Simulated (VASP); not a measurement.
# Li on the Zn site in Li₂ZnCl₄: how the atoms around it move

Li on the Zn site in Li₂ZnCl₄, a crystal with space group Fd3̄m: neutral, in a supercell of 56 atoms. The atoms were relaxed with PBEsol in VASP.

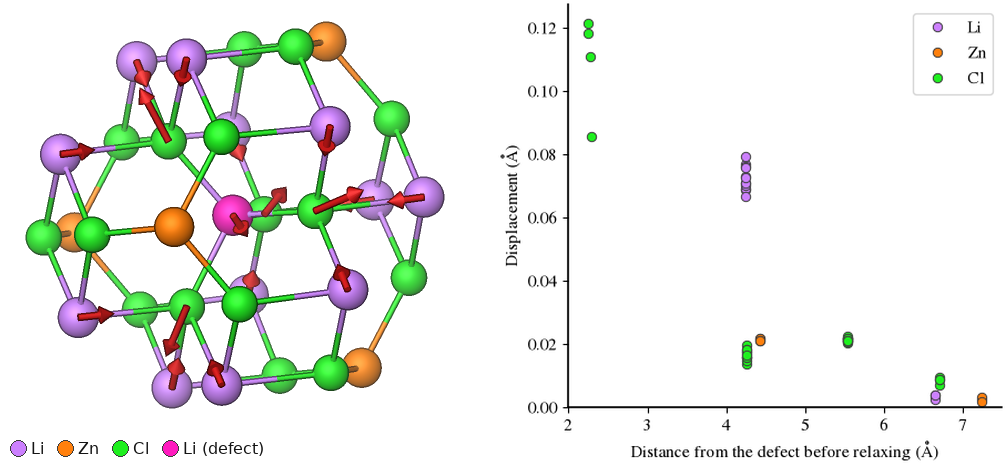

Left: the surroundings of the defect before relaxing, with arrows 12 times as long as the displacements. Right: how far each other atom moves.

The nearest neighbours of the Li atom are four Cl. Their distance from it grows from 2.27 to 2.36 Å on average. The largest displacement of another atom is 0.12 Å; beyond 5.1 Å, half the shortest distance between a defect and its periodic image, no atom moves by more than 0.03 Å.

Run time: 1.8 min on 4 MPI ranks of Intel Xeon 6975P-C (Granite Rapids), shared host (VASP, relaxation of atoms, PBEsol, spin-polarised, Li17Zn7Cl32, 56 atoms, k-mesh 1×1×1, cutoff 300 eV).
